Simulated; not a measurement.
# PH2O (doublet): trial inputs and their diagnosis at a displaced geometry (v2)

2 inputs are run for PH2O (doublet) as typed; the log has to tell whether the result can be used and what must change.

Computed with an electronic-structure code, Gaussian basis. Level: the settings change from run to run.

27 further runs of the same task are left out: 4 for a known fault of the program, 11 that didn't finish, 12 set aside as unsound or not needed.

### 1 What is computed

The geometry is a PBE0/def2-TZVP stationary point (not a proven minimum) with its atoms shifted at random (size 0.100 Å).

4 atoms, charge 0, spin multiplicity 2.

Atoms are counted from 1 here; the program's logs count them from 0.

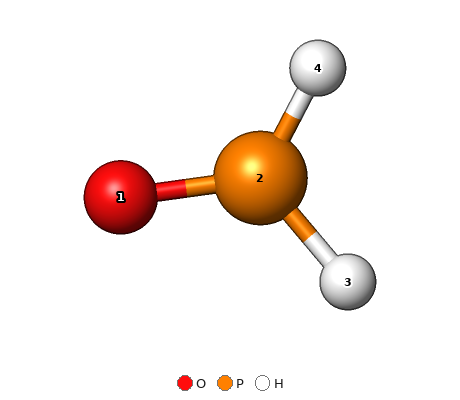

The geometry (oxygen red, phosphorus orange, hydrogen white); atoms are numbered from 1 in the order of the file.

### 2 Try 1

Contents of in.yaml:

```yaml
crystal:
  periodic: [false, false, false]
  atoms:
    - {symbol: O, position_ang: [0.106165, -0.003168, 1.025932]}
    - {symbol: P, position_ang: [-0.058709, 0.005206, -0.450677]}
    - {symbol: H, position_ang: [0.017911, -1.194071, -1.227009]}
    - {symbol: H, position_ang: [0.101020, 1.084366, -1.208795]}
basis:
  gaussian: {orbitals: STO-3G}
magnetization: {spin_polarized: false, initial_magnetization: 1}
correlation: {method: fic_mrcisd_q, electrons: valence, active_space: {window: {electrons: 5, orbitals: 3}, states: [{multiplicity: 2, weights: [1, 1, 1, 1]}]}}
```

Command:

```
$ dft run in.yaml --threads 1 --pin off --events-out ev --progress --plain --max-ram 2393MiB
```

Output:

```text
Functional definition: HF
  name "HF"
  cite "Fock, Z. Phys. 61, 126 (1930) doi:10.1007/BF01340294"
  parent pbe
  exchange = exact_x
  correlation = 0
267 factors; integrals over basis functions are off by at most 3.1e-8 eV
mean field evaluation 1: about -11200.3505 eV, gradient 2.7e1 eV
mean field evaluation 2: about -11200.3835 eV, gradient 2.7e1 eV
mean field evaluation 4: about -11204.7350 eV, gradient 3.9e0 eV
mean field evaluation 8: about -11205.0281 eV, gradient 1.4e-1 eV
mean field evaluation 16: about -11203.1663 eV, gradient 2.6e0 eV
mean field -11205.02593089 eV, -411.7771079209 hartree, gradient 1.9e-6 eV, S^2 0.750000; 2 other end points of the search recorded, 0 dependent functions left out
reference -11205.02593089 eV, -411.7771079209 hartree; 13, 12 occupied and 3, 4 virtual orbitals, 267 factors
Error: 4 states are sought, and the space of determinants holds 3 states of this symmetry and spin
```

Wall time 0.75 s (1 thread of Intel Xeon at 2.50GHz, shared host).

**Diagnosis.** The run stopped with an error. It says: «4 states are sought, and the space of determinants holds 3 states of this symmetry and spin». Cure: ask for fewer states or enlarge the space.

### 3 Try 2

Contents of in.yaml:

```yaml
crystal:
  periodic: [false, false, false]
  atoms:
    - {symbol: O, position_ang: [0.106165, -0.003168, 1.025932]}
    - {symbol: P, position_ang: [-0.058709, 0.005206, -0.450677]}
    - {symbol: H, position_ang: [0.017911, -1.194071, -1.227009]}
    - {symbol: H, position_ang: [0.101020, 1.084366, -1.208795]}
basis:
  gaussian: {orbitals: cc-pVDZ}
magnetization: {spin_polarized: false, initial_magnetization: 5}
hamiltonian: {xc: hf}
output: {orbitals: {seedname: orbitals}}
```

Launched as before.

Output, shortened:

```text
Functional definition: HF
  name "HF"
  cite "Fock, Z. Phys. 61, 126 (1930) doi:10.1007/BF01340294"
  parent pbe
[...]
405 factors; integrals over basis functions are off by at most 1.3e-3 eV
[...]
a density is far from that of the atoms, so the factors are made again for it
436 factors; integrals over basis functions are off by at most 1.2e-3 eV
mean field -11324.22933036 eV, -416.1577520524 hartree, gradient 2.3e-5 eV, S^2 8.750000; 0 other end points of the search recorded, 0 dependent functions left out
reference -11324.22933036 eV, -416.1577520524 hartree; 15, 10 occupied and 27, 32 virtual orbitals, 436 factors
Total energy: -11324.22933036 eV, -416.1577520524 hartree
```

It took 5.5 s on 1 thread of Intel Xeon at 2.50GHz, shared host.

What is wrong: The run converged, which proves nothing about the input. Far too many unpaired electrons are asked for. Its energy belongs to the state of multiplicity 6, not to the doublet that was meant. Fix: set initial_magnetization to that of the wanted state.

### 4 Summary

```
try                 level                ended                                                                                        cause    time
  1  MRCISD+Q(5,3)/STO-3G  stopped by an error  4 states are sought, and the space of determinants holds 3 states of this symmetry and spin  0.75 s
  2            HF/cc-pVDZ            converged                                                far too many unpaired electrons are asked for   5.5 s
```

1 stopped by an error, 1 converged. The input that converges on a wrong geometry or spin is the dangerous one: no error points at it, so geometry and ⟨S²⟩ have to be checked.
